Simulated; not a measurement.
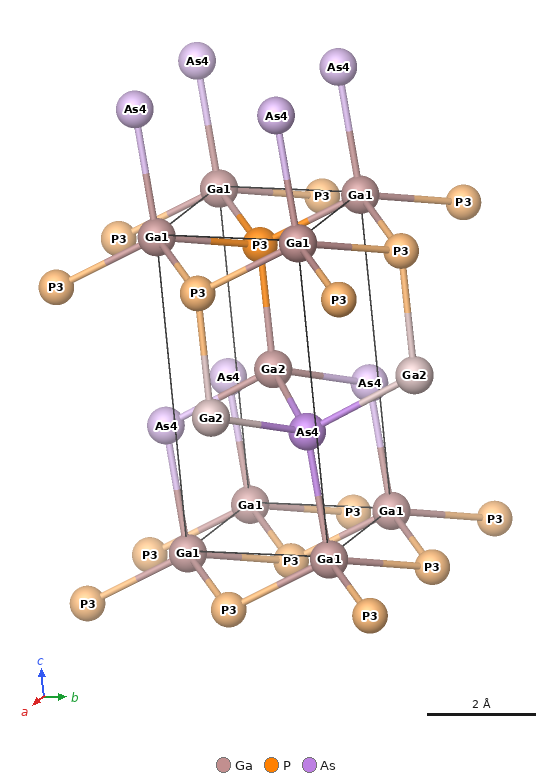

The input geometry (ball-and-stick view of the cell of the calculation, seen slightly off an axis; neighbours outside the cell are drawn fainter; atoms are numbered from 1 in the order of the input).

Run report: Ga2AsP, single-point calculation

The run: single-point calculation of Ga2AsP (P1, 4 atoms in the cell). Method and program: DFT PBEsol, scalar-relativistic, plane waves, PAW, no spin polarisation.

The structure derives from a Materials Project entry. Figures and captions count atoms from 1; the log counts them from 0 in places.

Log
```
Engine: dft, aarch64-unknown-linux-gnu
Pseudopotentials: kind: paw
Pseudopotential: Ga, paw, valence charge 13, recommended cutoff 420 eV (normal), Ga.paw
Pseudopotential: P, paw, valence charge 5, recommended cutoff 420 eV (normal), P.paw
Pseudopotential: As, paw, valence charge 15, recommended cutoff 420 eV (normal), As.paw
Functional definition: PBEsol
  exchange = pbesol_x
  correlation = pbesol_c
Crystal: 4 atoms, lattice volume = 85.845 Å³
Basis set: ecut = 500 eV, 2135 PW (Γ), exchange–correlation on 60×60×100 points (8 copies of the dense FFT grid, shifted against one another)
Bands: 28, of which v1, the nominal top of the filled ones, is band 23 counted from 1 (22 counted from 0)
Symmetry: 1 space group operations
Space group: P1 (ITA 1), of the structure as read, at distance tolerance 4.4e-5 Å
k-points: 724 of 1440 (time reversal used)
Non-local potential: Ga, projectors of the file, l = 0: 2, l = 1: 2, l = 2: 3, l = 3: 1
Non-local potential: P, projectors of the file, l = 0: 2, l = 1: 2, l = 2: 2
Non-local potential: As, projectors of the file, l = 0: 2, l = 1: 2, l = 2: 3, l = 3: 1
PAW form: soft (Blöchl's): semilocal exchange-correlation on the pseudo side does not see the compensation charge
PAW frozen core: Ga, regenerated for the run's functional, and the local potential with it (the file was generated under x = pbe(κ = 0.804, μ = 0.2195149727645171), c = pbe(β = 0.06672455060314922))
PAW frozen core: P, regenerated for the run's functional, and the local potential with it (the file was generated under x = pbe(κ = 0.804, μ = 0.2195149727645171), c = pbe(β = 0.06672455060314922))
PAW frozen core: As, regenerated for the run's functional, and the local potential with it (the file was generated under x = pbe(κ = 0.804, μ = 0.2195149727645171), c = pbe(β = 0.06672455060314922))
PAW one-centre angular grid: Ga, 590 points (default); XC on 64 Gauss nodes
PAW one-centre angular grid: P, 110 points (default); XC on 64 Gauss nodes
PAW one-centre angular grid: As, 590 points (default); XC on 64 Gauss nodes
Initial density: superposition of atomic densities (neutral atoms: chi_scale 0, normalization atom), corrected by the library's trained network
Initial wavefunctions: pseudopotential atomic-orbital guess
Functional: x = pbesol(κ = 0.804, μ = 0.12345679012345678), c = pbesol(β = 0.046)
SCF iter   1: F=—  HF=-13040.774100 eV  |F-HF|=—  |Δ(HF+E_count)|=         —  Δρ=3.95e-3  dr2=2.40e-2  ethr=1.77e-3  ⟨swp⟩=6.5  Hψ=90771  notcnv=0
preconditioner: auto → Resta (q_TF=auto, 2.459 Å⁻¹)  ε∞=3.9  [insulator: Δε(μ)=0.825 eV  Ē_g=14.186 eV  σ=0.050 eV  W_gap=1.00  n_scr=22 (ndim 8)  ℏωp=24.0 eV  f_vac=0.042  D(μ)=0.00/eV (n_scr^D=0)  ε∞_Penn≈3.9]
SCF iter   2: F=—  HF=-13040.765139 eV  |F-HF|=—  |Δ(HF+E_count)|=   8.96e-3  Δρ=1.90e-3  dr2=4.80e-3  ethr=5.21e-5  ⟨swp⟩=2.1  Hψ=32265  notcnv=0  defer=103
SCF iter   3: F=—  HF=-13040.764399 eV  |F-HF|=—  |Δ(HF+E_count)|=   7.40e-4  Δρ=6.78e-4  dr2=4.99e-4  ethr=1.04e-5  ⟨swp⟩=2.0  Hψ=32523  notcnv=0
automatic band count: iteration 3 solves 27 bands in place of 28: the levels show a gap, and the empty bands left out lie too high to hold charge; the band table lists the bands solved (type scf.n_extra_bands for more)
SCF iter   4: F=—  HF=-13040.764369 eV  |F-HF|=—  |Δ(HF+E_count)|=   3.01e-5  Δρ=3.23e-4  dr2=1.41e-4  ethr=1.09e-6  ⟨swp⟩=2.0  Hψ=32580  notcnv=0
SCF iter   5: F=—  HF=-13040.764368 eV  |F-HF|=—  |Δ(HF+E_count)|=   1.35e-6  Δρ=1.17e-4  dr2=1.30e-5  ethr=3.06e-7  ⟨swp⟩=2.0  Hψ=32621  notcnv=0
SCF iter   6: F=—  HF=-13040.764381 eV  |F-HF|=—  |Δ(HF+E_count)|=   1.32e-5  Δρ=2.64e-5  dr2=5.35e-7  ethr=2.83e-8  ⟨swp⟩=2.1  Hψ=27526  notcnv=0
SCF iter   7: F=-13040.764382 eV  HF=-13040.764382 eV  |F-HF|=1.33e-8  |Δ(HF+E_count)|=   6.72e-7  Δρ=9.97e-6  dr2=7.43e-8  ethr=2.17e-10  ⟨swp⟩=7.4  Hψ=93926  notcnv=0
SCF 1 converged in 7 iterations: F = -13040.764382 eV  dr2 = 7.43e-8
  greatest PAW one-centre occupation: 0.999 electrons in one spin orbital (limit 2), on the As atom at site 3 (counted from 0), in its partial waves of l = 2
```

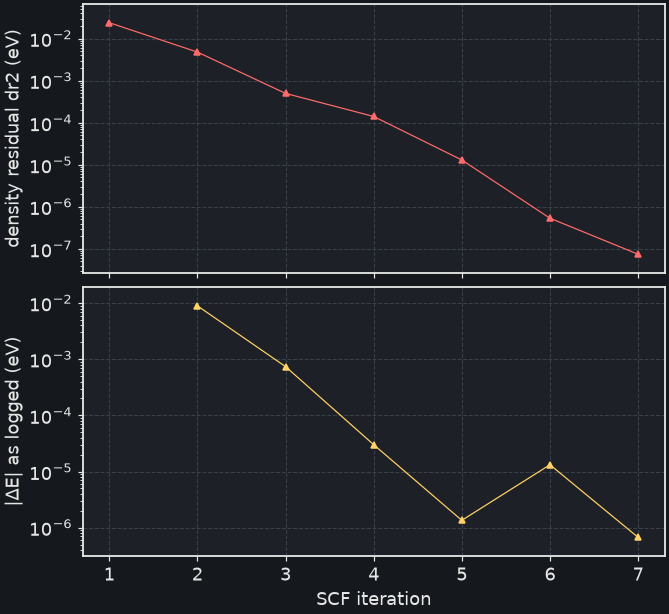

Convergence of the self-consistent field: density residual dr2 and size of the energy change against the SCF iteration. The residual falls at every step.

```
SCF converged after 7 iterations
Free energy (F): -13040.764382 eV
Harris-Foulkes:  -13040.764382 eV  (|F-HF|=1.33e-8)
Internal energy: -13040.764382 eV  (E = F + TS)
E sigma→0 (E₀):  -13040.764382 eV
Fermi energy:    8.116665 eV
--- Per-component energies (eV) ---
  E_band       = -380.539524
  E_kinetic    = 405.251211
  E_local      = -6393.508467  (includes V_loc(G=0)·N_el)
  E_nonlocal   = 218.281789
  E_hartree    = 3123.032301
  E_xc         = -276.812483
  E_vxc        = -256.307207  (∫ρ·V_xc dr)
  E_paw        = -6246.790054  (= ΣΔE_a)
  E_vpaw       = -600.305736  (= ΣTr[D̂ρ^β])
  E_aug_tail   = -0.000090  (compensation charges beyond the density's cutoff)
  E_ewald      = -3872.957068
  E_core_change = 2.738480  (= ΣΔE_core)
  E_smearing   = -0.000000  (= −TS)
  E_closure    = 0.000000  (closes the sum)
  Σ components = -13040.764382   (vs F -13040.764382, Δ=0.00e0)
--- Forces (eV/Å), atoms counted from 1 ---
  atom   1  Ga    -1.24832982    -0.85709139     0.16378535
  atom   2  Ga    -0.07280237    -0.05266475     0.06545055
  atom   3  P      1.35247427     0.93582542    -0.20473044
  atom   4  As    -0.03134299    -0.02606815    -0.02449095
  max |Σ_I F_I| component: 1.45e-5 eV/Å
--- Stress (GPa, compression-positive) ---
        1.122085       1.349321      -1.086958
        1.349321      -0.787586      -0.684984
       -1.086958      -0.684984      -0.319919
  P = ⅓ Tr σ = 0.0049 GPa (0.049 kbar)
--- Band table (eV; the first three rows and the last of 724) ---
  k-point 0: bands = ["-27.4593", "-27.4575", "-27.4530", "-27.4455", "-27.4443", "-7.3315", "-7.2642", "-7.2369", "-7.1782", "-7.1751", "-7.1225", "-7.0776", "-7.0734", "-7.0034", "-6.9980", "-5.1100", "-3.1756", "0.8518", "6.0114", "6.5659", "7.4084", "7.6058", "7.7028", "8.5306", "8.7807", "10.9906", "11.2498"]
  k-point 1: bands = ["-27.4593", "-27.4575", "-27.4530", "-27.4455", "-27.4443", "-7.3311", "-7.2639", "-7.2369", "-7.1781", "-7.1749", "-7.1236", "-7.0779", "-7.0737", "-7.0034", "-6.9980", "-5.0797", "-3.2579", "0.9939", "6.0210", "6.5831", "7.0068", "7.4840", "7.6600", "8.7045", "8.9939", "11.0339", "11.2895"]
  k-point 2: bands = ["-27.4593", "-27.4575", "-27.4530", "-27.4455", "-27.4443", "-7.3300", "-7.2633", "-7.2366", "-7.1776", "-7.1745", "-7.1264", "-7.0785", "-7.0743", "-7.0036", "-6.9982", "-4.9897", "-3.4720", "1.3874", "5.9958", "6.2301", "6.6354", "7.3858", "7.5523", "8.7745", "9.3889", "11.1443", "11.4815"]
  k-point 723: bands = ["-27.4589", "-27.4570", "-27.4529", "-27.4456", "-27.4432", "-7.3504", "-7.2633", "-7.2285", "-7.1922", "-7.1653", "-7.1483", "-7.0684", "-7.0487", "-7.0159", "-6.9955", "-3.0423", "-2.7664", "1.2548", "1.4491", "4.1591", "4.3021", "5.2716", "5.6963", "9.3445", "9.9696", "12.1805", "12.3803"]
--- Bader charges: 4 sites ---
  site symbol  charge [e]  shift [e]
     0     Ga      0.7665     0.0010
     1     Ga      0.6894     0.0011
     2      P     -0.7916     0.0011
     3     As     -0.6643     0.0010
  estimated error of the sums over rays = 4.7e-4 e
```

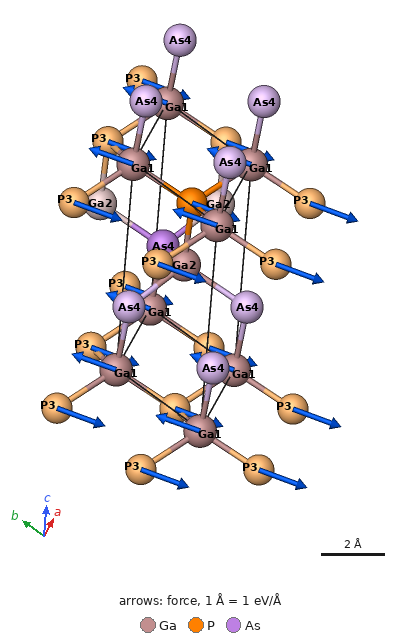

Forces on the atoms as blue arrows (ball-and-stick view of the cell of the calculation, seen at an oblique angle; neighbours outside the cell are drawn fainter; atoms are numbered from 1 in the order of the input); the smallest are left out. The largest act on P3 (1.66 eV/Å); Ga1 (1.52 eV/Å). The geometry is not a stationary point of this energy.

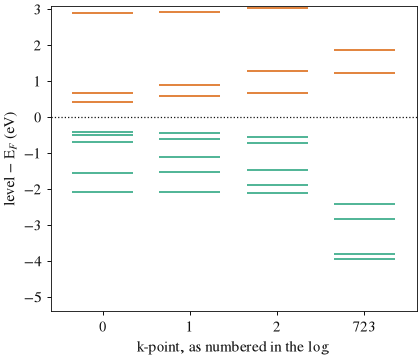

Kohn–Sham levels near the Fermi level (dotted) at the few k-points that the log prints; levels within 0.02 eV of each other stand side by side. Among these points the highest filled and lowest empty levels are 0.83 eV apart, which is the gap on the mesh.

This output came from the following input.

Input file
```yaml
crystal:
  lattice:
    - [-1.965109438, 3.4036693891, 0.0]
    - [-3.930218876, 0.0, 0.0]
    - [-1.965109438, 1.134556463, 6.4172648725]
  atoms:
    - { symbol: Ga, position: [0.0024443, 0.0024443, 0.9926671] }
    - { symbol: Ga, position: [0.49750896, 0.49750896, 0.50747312] }
    - { symbol: P, position: [0.3475011093, 0.4183714108, 0.8756826613] }
    - { symbol: As, position: [0.87506653, 0.87506653, 0.37480041] }
basis:
  ecutwfc: 500
  fft_grid_basis: typed
kpoints:
  mp_grid: { grid: [12, 12, 10] }
hamiltonian:
  xc: pbesol
  pseudopotentials: { kind: paw }
scf:
  occupations: { method: gaussian, width: 0.05 }
output:
  forces: true
  stress: true
  eigenvalues: true
  bader: true
  write_density: true
  volumetric_format: npy
```

Command:
```bash
dft run input.yaml --threads 2 --pin off --max-ram 4096MiB --backend cpu --events-out ev --progress --plain --runs-dir out
```

Key numbers

| quantity | value |
| --- | --- |
| outcome | converged |
| space group (tolerance 0.01 Å) | P1 (1) |
| electrons treated | 46 |
| free energy | −13040.7644 eV |
| Fermi energy | 8.117 eV |
| gap on the k-point mesh | 0.83 eV |
| pressure | 0.00 GPa |
| largest force (length of the vector) | 1.657 eV/Å |
| hardware | 2 threads of Arm Neoverse N1, 98 GiB of memory available, shared host |
| wall time | 3.9 min (CPU time 7.7 min) |
| peak memory | 1.7 GiB |
